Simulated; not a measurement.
# CH₄Si (singlet): PBE, r2SCAN, PBE0, B3LYP, r2SCANh over a scan of the distance Si1–C2, cc-pVTZ

How well do these functionals follow the top wave-function level for CH₄Si (singlet) over a scan of the distance Si1–C2?

Method: cc-pVTZ, all electrons in the functionals; program: unnamed code, Gaussian basis.

To be run: PBE, r2SCAN, PBE0, B3LYP, r2SCANh, at 1.701 Å; 1.868 Å; 2.004 Å; 2.536 Å; 3.455 Å; 4.999 Å.

## (1) The system

The geometry derives from a PBE0/def2-TZVP stationary point (not a proven minimum). One bond is set to the value named and the two fragments are kept rigid.

6 atoms, charge 0, spin multiplicity 1.

Atoms are counted from 1 here; the program's logs count them from 0.

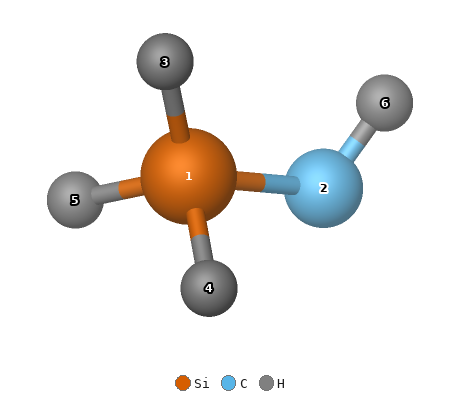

The geometry (silicon orange, carbon blue, hydrogen grey); atoms are numbered from 1 in the order of the file.

Geometry (Å):

```xyz
6

Si    0.0000    0.0307    0.5270
C     0.0000   -0.1313   -1.3337
H     0.0000    1.3484    1.2278
H     1.2153   -0.7351    0.9276
H    -1.2153   -0.7351    0.9276
H     0.0000    0.8327   -1.8739
```

No dispersion term is added. B3LYP takes the VWN-RPA correlation.

The geometry shown and the zero of energy belong to the point 1.868 Å. The yardstick, UCCSD(T), and other wave-function levels (R restricted, U unrestricted, valence and pair active spaces) come from earlier runs.

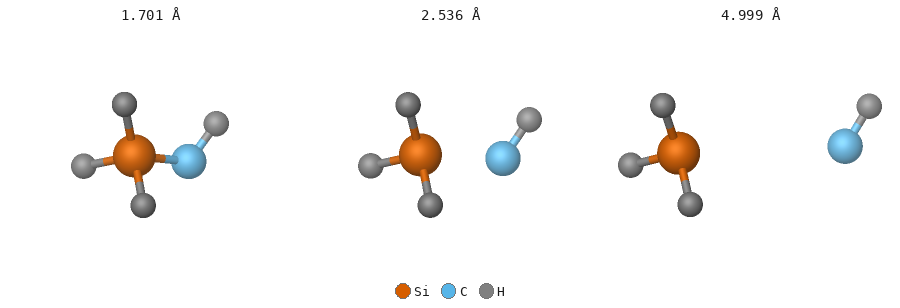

Three points of the scan; sticks are drawn by distance.

## (2) PBE, 1.701 Å

Contents of in.yaml:

```yaml
crystal:
  periodic: [false, false, false]
  atoms:
    - {symbol: Si, position_ang: [0.000000, 0.026384, 0.477968]}
    - {symbol: C, position_ang: [0.000000, -0.121141, -1.216623]}
    - {symbol: H, position_ang: [0.000000, 1.344161, 1.178797]}
    - {symbol: H, position_ang: [1.215343, -0.739344, 0.878608]}
    - {symbol: H, position_ang: [-1.215343, -0.739344, 0.878608]}
    - {symbol: H, position_ang: [0.000000, 0.842875, -1.756852]}
basis:
  gaussian: {orbitals: cc-pVTZ}
magnetization: {spin_polarized: true, initial_magnetization: 0}
hamiltonian: {xc: {name: PBE}}
output: {orbitals: {seedname: orbitals}}
```

On the command line:

```
$ dft run in.yaml --threads 2 --pin off --events-out ev --progress --plain --max-ram 24576MiB --backend cuda --devices 0, --max-vram 18GiB
```

The program printed, shortened:

```text
Functional definition: PBE
  name "PBE"
  cite "Perdew, Burke & Ernzerhof, Phys. Rev. Lett. 77, 3865 (1996) doi:10.1103/PhysRevLett.77.3865"
  parent pbe
[...]
679 factors; their error is unknown
[...]
mean field -8969.80893812 eV, -329.6343985211 hartree, gradient 4.2e-5 eV, S^2 0.752078; 5 other end points of the search recorded, 0 dependent functions left out
reference -8969.80897187 eV, -329.6343997612 hartree; 12, 12 occupied and 108, 108 virtual orbitals, 679 factors
Total energy: -8969.80897187 eV, -329.6343997612 hartree
```

It took 20 s on 1 × H100 (card shared with other runs) with 2 threads of AMD EPYC 7R13, shared host; peak host memory 0.77 GiB.

From the report: ⟨S²⟩ of the determinant 0.752 (pure singlet: 0.00). The determinant of PBE (⟨S²⟩ 0.75) is far from a pure spin state, so its energy mixes those of several spin states; that is harmless only where they are near-degenerate.

## (3) PBE, 1.868 Å

Contents of in.yaml:

```yaml
crystal:
  periodic: [false, false, false]
  atoms:
    - {symbol: Si, position_ang: [0.000000, 0.030650, 0.526970]}
    - {symbol: C, position_ang: [0.000000, -0.131335, -1.333717]}
    - {symbol: H, position_ang: [0.000000, 1.348427, 1.227799]}
    - {symbol: H, position_ang: [1.215343, -0.735078, 0.927610]}
    - {symbol: H, position_ang: [-1.215343, -0.735078, 0.927610]}
    - {symbol: H, position_ang: [0.000000, 0.832681, -1.873946]}
basis:
  gaussian: {orbitals: cc-pVTZ}
magnetization: {spin_polarized: true, initial_magnetization: 0}
hamiltonian: {xc: {name: PBE}}
output: {orbitals: {seedname: orbitals}}
```

Launched as before.

The program printed, shortened:

```text
Functional definition: PBE
  name "PBE"
  cite "Perdew, Burke & Ernzerhof, Phys. Rev. Lett. 77, 3865 (1996) doi:10.1103/PhysRevLett.77.3865"
  parent pbe
[...]
679 factors; their error is unknown
[...]
mean field -8970.13650003 eV, -329.6464361991 hartree, gradient 4.6e-5 eV, S^2 0.742705; 5 other end points of the search recorded, 0 dependent functions left out
reference -8970.13653450 eV, -329.6464374658 hartree; 12, 12 occupied and 108, 108 virtual orbitals, 679 factors
Total energy: -8970.13653450 eV, -329.6464374658 hartree
```

Wall time 11 s (1 × H100 (card shared with other runs) with 2 threads of AMD EPYC 7R13, shared host); peak host memory 0.77 GiB.

From the report: ⟨S²⟩ of the determinant 0.743 (pure singlet: 0.00). The determinant of PBE (⟨S²⟩ 0.74) is far from a pure spin state, so its energy mixes those of several spin states; that is harmless only where they are near-degenerate.

## (4) PBE, 2.004 Å

Contents of in.yaml:

```yaml
crystal:
  periodic: [false, false, false]
  atoms:
    - {symbol: Si, position_ang: [0.000000, 0.034137, 0.567022]}
    - {symbol: C, position_ang: [0.000000, -0.139667, -1.429427]}
    - {symbol: H, position_ang: [0.000000, 1.351914, 1.267851]}
    - {symbol: H, position_ang: [1.215343, -0.731591, 0.967662]}
    - {symbol: H, position_ang: [-1.215343, -0.731591, 0.967662]}
    - {symbol: H, position_ang: [0.000000, 0.824349, -1.969656]}
basis:
  gaussian: {orbitals: cc-pVTZ}
magnetization: {spin_polarized: true, initial_magnetization: 0}
hamiltonian: {xc: {name: PBE}}
output: {orbitals: {seedname: orbitals}}
```

The command is unchanged.

The program printed, shortened:

```text
Functional definition: PBE
  name "PBE"
  cite "Perdew, Burke & Ernzerhof, Phys. Rev. Lett. 77, 3865 (1996) doi:10.1103/PhysRevLett.77.3865"
  parent pbe
[...]
679 factors; their error is unknown
[...]
mean field -8970.02177509 eV, -329.6422201354 hartree, gradient 3.7e-5 eV, S^2 0.735140; 5 other end points of the search recorded, 0 dependent functions left out
reference -8970.02181016 eV, -329.6422214242 hartree; 12, 12 occupied and 108, 108 virtual orbitals, 679 factors
Total energy: -8970.02181016 eV, -329.6422214242 hartree
```

Run time: 10 s. Hardware: 1 × H100 (card shared with other runs) with 2 threads of AMD EPYC 7R13, shared host; peak host memory 0.78 GiB.

From the report: ⟨S²⟩ of the determinant 0.735 (pure singlet: 0.00). The determinant of PBE (⟨S²⟩ 0.74) is far from a pure spin state, so its energy mixes those of several spin states; that is harmless only where they are near-degenerate.

From 1.868 Å: +0.115 eV.

## (5) PBE, 2.536 Å

Contents of in.yaml:

```yaml
crystal:
  periodic: [false, false, false]
  atoms:
    - {symbol: Si, position_ang: [0.000000, 0.047749, 0.723382]}
    - {symbol: C, position_ang: [0.000000, -0.172194, -1.803063]}
    - {symbol: H, position_ang: [0.000000, 1.365526, 1.424211]}
    - {symbol: H, position_ang: [1.215343, -0.717979, 1.124022]}
    - {symbol: H, position_ang: [-1.215343, -0.717979, 1.124022]}
    - {symbol: H, position_ang: [0.000000, 0.791822, -2.343292]}
basis:
  gaussian: {orbitals: cc-pVTZ}
magnetization: {spin_polarized: true, initial_magnetization: 0}
hamiltonian: {xc: {name: PBE}}
output: {orbitals: {seedname: orbitals}}
```

Launched as before.

The program printed, shortened:

```text
Functional definition: PBE
  name "PBE"
  cite "Perdew, Burke & Ernzerhof, Phys. Rev. Lett. 77, 3865 (1996) doi:10.1103/PhysRevLett.77.3865"
  parent pbe
[...]
679 factors; their error is unknown
[...]
mean field -8968.64988541 eV, -329.5918041194 hartree, gradient 4.8e-5 eV, S^2 0.693489; 10 other end points of the search recorded, 0 dependent functions left out
reference -8968.64992263 eV, -329.5918054875 hartree; 12, 12 occupied and 108, 108 virtual orbitals, 679 factors
Total energy: -8968.64992263 eV, -329.5918054875 hartree
```

It took 9 s on 1 × H100 (card shared with other runs) with 2 threads of AMD EPYC 7R13, shared host; peak host memory 0.77 GiB.

From the report: ⟨S²⟩ of the determinant 0.693 (pure singlet: 0.00). The determinant of PBE (⟨S²⟩ 0.69) is far from a pure spin state, so its energy mixes those of several spin states; that is harmless only where they are near-degenerate.

From 1.868 Å: +1.487 eV.

## (6) PBE, 3.455 Å

Contents of in.yaml:

```yaml
crystal:
  periodic: [false, false, false]
  atoms:
    - {symbol: Si, position_ang: [0.000000, 0.071263, 0.993484]}
    - {symbol: C, position_ang: [0.000000, -0.228384, -2.448498]}
    - {symbol: H, position_ang: [0.000000, 1.389040, 1.694313]}
    - {symbol: H, position_ang: [1.215343, -0.694465, 1.394124]}
    - {symbol: H, position_ang: [-1.215343, -0.694465, 1.394124]}
    - {symbol: H, position_ang: [0.000000, 0.735632, -2.988727]}
basis:
  gaussian: {orbitals: cc-pVTZ}
magnetization: {spin_polarized: true, initial_magnetization: 0}
hamiltonian: {xc: {name: PBE}}
output: {orbitals: {seedname: orbitals}}
```

Same command.

The program printed, shortened:

```text
Functional definition: PBE
  name "PBE"
  cite "Perdew, Burke & Ernzerhof, Phys. Rev. Lett. 77, 3865 (1996) doi:10.1103/PhysRevLett.77.3865"
  parent pbe
[...]
679 factors; their error is unknown
[...]
mean field -8966.79659183 eV, -329.5236968366 hartree, gradient 2.7e-6 eV, S^2 0.846901; 19 other end points of the search recorded, 0 dependent functions left out
reference -8966.79663256 eV, -329.5236983337 hartree; 12, 12 occupied and 108, 108 virtual orbitals, 679 factors
Total energy: -8966.79663256 eV, -329.5236983337 hartree
```

It took 10 s on 1 × H100 (card shared with other runs) with 2 threads of AMD EPYC 7R13, shared host; peak host memory 0.78 GiB.

From the report: ⟨S²⟩ of the determinant 0.847 (pure singlet: 0.00). The determinant of PBE (⟨S²⟩ 0.85) is far from a pure spin state, so its energy mixes those of several spin states; that is harmless only where they are near-degenerate.

From 1.868 Å: +3.340 eV.

## (7) PBE, 4.999 Å

Contents of in.yaml:

```yaml
crystal:
  periodic: [false, false, false]
  atoms:
    - {symbol: Si, position_ang: [0.000000, 0.110769, 1.447278]}
    - {symbol: C, position_ang: [0.000000, -0.322787, -3.532885]}
    - {symbol: H, position_ang: [0.000000, 1.428546, 2.148107]}
    - {symbol: H, position_ang: [1.215343, -0.654959, 1.847918]}
    - {symbol: H, position_ang: [-1.215343, -0.654959, 1.847918]}
    - {symbol: H, position_ang: [0.000000, 0.641229, -4.073114]}
basis:
  gaussian: {orbitals: cc-pVTZ}
magnetization: {spin_polarized: true, initial_magnetization: 0}
hamiltonian: {xc: {name: PBE}}
output: {orbitals: {seedname: orbitals}}
```

Same command.

The program printed, shortened:

```text
Functional definition: PBE
  name "PBE"
  cite "Perdew, Burke & Ernzerhof, Phys. Rev. Lett. 77, 3865 (1996) doi:10.1103/PhysRevLett.77.3865"
  parent pbe
[...]
679 factors; their error is unknown
[...]
mean field -8966.36506663 eV, -329.5078385781 hartree, gradient 5.7e-6 eV, S^2 1.107302; 15 other end points of the search recorded, 0 dependent functions left out
reference -8966.36511141 eV, -329.5078402237 hartree; 12, 12 occupied and 108, 108 virtual orbitals, 679 factors
Total energy: -8966.36511141 eV, -329.5078402237 hartree
```

It took 13 s on 1 × H100 (card shared with other runs) with 2 threads of AMD EPYC 7R13, shared host; peak host memory 0.77 GiB.

From the report: ⟨S²⟩ of the determinant 1.107 (pure singlet: 0.00). The determinant of PBE (⟨S²⟩ 1.11) is far from a pure spin state, so its energy mixes those of several spin states; that is harmless only where they are near-degenerate.

From 1.868 Å: +3.771 eV.

## (8) r2SCAN, 1.701 Å

Contents of in.yaml:

```yaml
crystal:
  periodic: [false, false, false]
  atoms:
    - {symbol: Si, position_ang: [0.000000, 0.026384, 0.477968]}
    - {symbol: C, position_ang: [0.000000, -0.121141, -1.216623]}
    - {symbol: H, position_ang: [0.000000, 1.344161, 1.178797]}
    - {symbol: H, position_ang: [1.215343, -0.739344, 0.878608]}
    - {symbol: H, position_ang: [-1.215343, -0.739344, 0.878608]}
    - {symbol: H, position_ang: [0.000000, 0.842875, -1.756852]}
basis:
  gaussian: {orbitals: cc-pVTZ}
magnetization: {spin_polarized: true, initial_magnetization: 0}
hamiltonian: {xc: {name: r2SCAN}}
```

Launched as before.

The program printed, shortened:

```text
Functional definition: r2SCAN
  name "r2SCAN"
  cite "Furness, Kaplan, Ning, Perdew & Sun, J. Phys. Chem. Lett. 11, 8208 (2020) doi:10.1021/acs.jpclett.0c02405"
  cite "Furness, Kaplan, Ning, Perdew & Sun, J. Phys. Chem. Lett. 11, 9248 (2020) doi:10.1021/acs.jpclett.0c03077"
  parent r2scan
[...]
679 factors; their error is unknown
[...]
mean field -8974.35376894 eV, -329.8014179732 hartree, gradient 1.9e-5 eV, S^2 0.833594; 6 other end points of the search recorded, 0 dependent functions left out
reference -8974.35378082 eV, -329.8014184096 hartree; 12, 12 occupied and 108, 108 virtual orbitals, 679 factors
Total energy: -8974.35378082 eV, -329.8014184096 hartree
```

It took 16 s on 1 × H100 (card shared with other runs) with 2 threads of AMD EPYC 7R13, shared host; peak host memory 0.8 GiB.

From the report: ⟨S²⟩ of the determinant 0.834 (pure singlet: 0.00). The determinant of r2SCAN (⟨S²⟩ 0.83) is far from a pure spin state, so its energy mixes those of several spin states; that is harmless only where they are near-degenerate.

## (9) r2SCAN, 1.868 Å

Contents of in.yaml:

```yaml
crystal:
  periodic: [false, false, false]
  atoms:
    - {symbol: Si, position_ang: [0.000000, 0.030650, 0.526970]}
    - {symbol: C, position_ang: [0.000000, -0.131335, -1.333717]}
    - {symbol: H, position_ang: [0.000000, 1.348427, 1.227799]}
    - {symbol: H, position_ang: [1.215343, -0.735078, 0.927610]}
    - {symbol: H, position_ang: [-1.215343, -0.735078, 0.927610]}
    - {symbol: H, position_ang: [0.000000, 0.832681, -1.873946]}
basis:
  gaussian: {orbitals: cc-pVTZ}
magnetization: {spin_polarized: true, initial_magnetization: 0}
hamiltonian: {xc: {name: r2SCAN}}
```

Launched as before.

The program printed, shortened:

```text
Functional definition: r2SCAN
  name "r2SCAN"
  cite "Furness, Kaplan, Ning, Perdew & Sun, J. Phys. Chem. Lett. 11, 8208 (2020) doi:10.1021/acs.jpclett.0c02405"
  cite "Furness, Kaplan, Ning, Perdew & Sun, J. Phys. Chem. Lett. 11, 9248 (2020) doi:10.1021/acs.jpclett.0c03077"
  parent r2scan
[...]
679 factors; their error is unknown
[...]
mean field -8974.67319256 eV, -329.8131565746 hartree, gradient 1.8e-5 eV, S^2 0.826115; 6 other end points of the search recorded, 0 dependent functions left out
reference -8974.67320458 eV, -329.8131570162 hartree; 12, 12 occupied and 108, 108 virtual orbitals, 679 factors
Total energy: -8974.67320458 eV, -329.8131570162 hartree
```

Run time: 11 s. Hardware: 1 × H100 (card shared with other runs) with 2 threads of AMD EPYC 7R13, shared host; peak host memory 0.81 GiB.

From the report: ⟨S²⟩ of the determinant 0.826 (pure singlet: 0.00). The determinant of r2SCAN (⟨S²⟩ 0.83) is far from a pure spin state, so its energy mixes those of several spin states; that is harmless only where they are near-degenerate.

## (10) r2SCAN, 2.004 Å

Contents of in.yaml:

```yaml
crystal:
  periodic: [false, false, false]
  atoms:
    - {symbol: Si, position_ang: [0.000000, 0.034137, 0.567022]}
    - {symbol: C, position_ang: [0.000000, -0.139667, -1.429427]}
    - {symbol: H, position_ang: [0.000000, 1.351914, 1.267851]}
    - {symbol: H, position_ang: [1.215343, -0.731591, 0.967662]}
    - {symbol: H, position_ang: [-1.215343, -0.731591, 0.967662]}
    - {symbol: H, position_ang: [0.000000, 0.824349, -1.969656]}
basis:
  gaussian: {orbitals: cc-pVTZ}
magnetization: {spin_polarized: true, initial_magnetization: 0}
hamiltonian: {xc: {name: r2SCAN}}
output: {forces: true}
```

Same command.

The program printed:

```text
Functional definition: r2SCAN
  name "r2SCAN"
  cite "Furness, Kaplan, Ning, Perdew & Sun, J. Phys. Chem. Lett. 11, 8208 (2020) doi:10.1021/acs.jpclett.0c02405"
  cite "Furness, Kaplan, Ning, Perdew & Sun, J. Phys. Chem. Lett. 11, 9248 (2020) doi:10.1021/acs.jpclett.0c03077"
  parent r2scan
  parameter k0 = 0.174
  parameter k1 = 0.065
  parameter a1 = 4.9479
  exchange = r2scan_x(k0 = k0, k1 = k1, a1 = a1)
  correlation = r2scan_c
679 factors; their error is unknown
mean field evaluation 1: about -8972.4747 eV, gradient 1.6e1 eV
mean field evaluation 2: about -8971.2882 eV, gradient 2.0e1 eV
mean field evaluation 4: about -8973.9967 eV, gradient 7.4e-1 eV
mean field evaluation 8: about -8973.9720 eV, gradient 1.3e-1 eV
mean field evaluation 16: about -8974.1293 eV, gradient 1.3e0 eV
mean field evaluation 32: about -8973.9720 eV, gradient 8.2e-6 eV
mean field evaluation 64: about -8972.6280 eV, gradient 1.1e1 eV
mean field -8974.53999834 eV, -329.8082617774 hartree, gradient 1.6e-5 eV, S^2 0.819451; 6 other end points of the search recorded, 0 dependent functions left out
the calculation of the forces begins
reference -8974.54001049 eV, -329.8082622239 hartree; 12, 12 occupied and 108, 108 virtual orbitals, 679 factors
Total energy: -8974.54001049 eV, -329.8082622239 hartree
Atom 0 at     0.000000     0.034137     0.567022 Å, force    -0.000001    -1.015793    -1.648137 eV/Å
Atom 1 at     0.000000    -0.139667    -1.429427 Å, force     0.000003     1.142647     2.026963 eV/Å
Atom 2 at     0.000000     1.351914     1.267851 Å, force    -0.000000     0.086619    -0.319376 eV/Å
Atom 3 at     1.215343    -0.731591     0.967662 Å, force    -0.051493     0.075788     0.132927 eV/Å
Atom 4 at    -1.215343    -0.731591     0.967662 Å, force     0.051493     0.075788     0.132927 eV/Å
Atom 5 at     0.000000     0.824349    -1.969656 Å, force    -0.000002    -0.365048    -0.325304 eV/Å
Dipole moment:     0.000000     0.237558     0.076462 e Å
```

Run time: 12 s. Hardware: 1 × H100 (card shared with other runs) with 2 threads of AMD EPYC 7R13, shared host; peak host memory 0.8 GiB.

From the report: ⟨S²⟩ of the determinant 0.819 (pure singlet: 0.00). The determinant of r2SCAN (⟨S²⟩ 0.82) is far from a pure spin state, so its energy mixes those of several spin states; that is harmless only where they are near-degenerate.

From 1.868 Å: +0.133 eV.

## (11) r2SCAN, 2.536 Å

Contents of in.yaml:

```yaml
crystal:
  periodic: [false, false, false]
  atoms:
    - {symbol: Si, position_ang: [0.000000, 0.047749, 0.723382]}
    - {symbol: C, position_ang: [0.000000, -0.172194, -1.803063]}
    - {symbol: H, position_ang: [0.000000, 1.365526, 1.424211]}
    - {symbol: H, position_ang: [1.215343, -0.717979, 1.124022]}
    - {symbol: H, position_ang: [-1.215343, -0.717979, 1.124022]}
    - {symbol: H, position_ang: [0.000000, 0.791822, -2.343292]}
basis:
  gaussian: {orbitals: cc-pVTZ}
magnetization: {spin_polarized: true, initial_magnetization: 0}
hamiltonian: {xc: {name: r2SCAN}}
```

The command is unchanged.

The program printed, shortened:

```text
Functional definition: r2SCAN
  name "r2SCAN"
  cite "Furness, Kaplan, Ning, Perdew & Sun, J. Phys. Chem. Lett. 11, 8208 (2020) doi:10.1021/acs.jpclett.0c02405"
  cite "Furness, Kaplan, Ning, Perdew & Sun, J. Phys. Chem. Lett. 11, 9248 (2020) doi:10.1021/acs.jpclett.0c03077"
  parent r2scan
[...]
679 factors; their error is unknown
[...]
mean field -8973.05443095 eV, -329.7536681826 hartree, gradient 2.7e-5 eV, S^2 0.784896; 8 other end points of the search recorded, 0 dependent functions left out
reference -8973.05444368 eV, -329.7536686504 hartree; 12, 12 occupied and 108, 108 virtual orbitals, 679 factors
Total energy: -8973.05444368 eV, -329.7536686504 hartree
```

Run time: 11 s. Hardware: 1 × H100 (card shared with other runs) with 2 threads of AMD EPYC 7R13, shared host; peak host memory 0.8 GiB.

From the report: ⟨S²⟩ of the determinant 0.785 (pure singlet: 0.00). The determinant of r2SCAN (⟨S²⟩ 0.78) is far from a pure spin state, so its energy mixes those of several spin states; that is harmless only where they are near-degenerate.

From 1.868 Å: +1.619 eV.

## (12) r2SCAN, 3.455 Å

Contents of in.yaml:

```yaml
crystal:
  periodic: [false, false, false]
  atoms:
    - {symbol: Si, position_ang: [0.000000, 0.071263, 0.993484]}
    - {symbol: C, position_ang: [0.000000, -0.228384, -2.448498]}
    - {symbol: H, position_ang: [0.000000, 1.389040, 1.694313]}
    - {symbol: H, position_ang: [1.215343, -0.694465, 1.394124]}
    - {symbol: H, position_ang: [-1.215343, -0.694465, 1.394124]}
    - {symbol: H, position_ang: [0.000000, 0.735632, -2.988727]}
basis:
  gaussian: {orbitals: cc-pVTZ}
magnetization: {spin_polarized: true, initial_magnetization: 0}
hamiltonian: {xc: {name: r2SCAN}}
```

Same command.

The program printed, shortened:

```text
Functional definition: r2SCAN
  name "r2SCAN"
  cite "Furness, Kaplan, Ning, Perdew & Sun, J. Phys. Chem. Lett. 11, 8208 (2020) doi:10.1021/acs.jpclett.0c02405"
  cite "Furness, Kaplan, Ning, Perdew & Sun, J. Phys. Chem. Lett. 11, 9248 (2020) doi:10.1021/acs.jpclett.0c03077"
  parent r2scan
[...]
679 factors; their error is unknown
[...]
mean field -8971.21639027 eV, -329.6861214337 hartree, gradient 7.7e-6 eV, S^2 1.170773; 16 other end points of the search recorded, 0 dependent functions left out
reference -8971.21640404 eV, -329.6861219395 hartree; 12, 12 occupied and 108, 108 virtual orbitals, 679 factors
Total energy: -8971.21640404 eV, -329.6861219395 hartree
```

Run time: 16 s. Hardware: 1 × H100 (card shared with other runs) with 2 threads of AMD EPYC 7R13, shared host; peak host memory 0.8 GiB.

From the report: ⟨S²⟩ of the determinant 1.171 (pure singlet: 0.00). The determinant of r2SCAN (⟨S²⟩ 1.17) is far from a pure spin state, so its energy mixes those of several spin states; that is harmless only where they are near-degenerate.

From 1.868 Å: +3.457 eV.

[end of part 1 of 3]
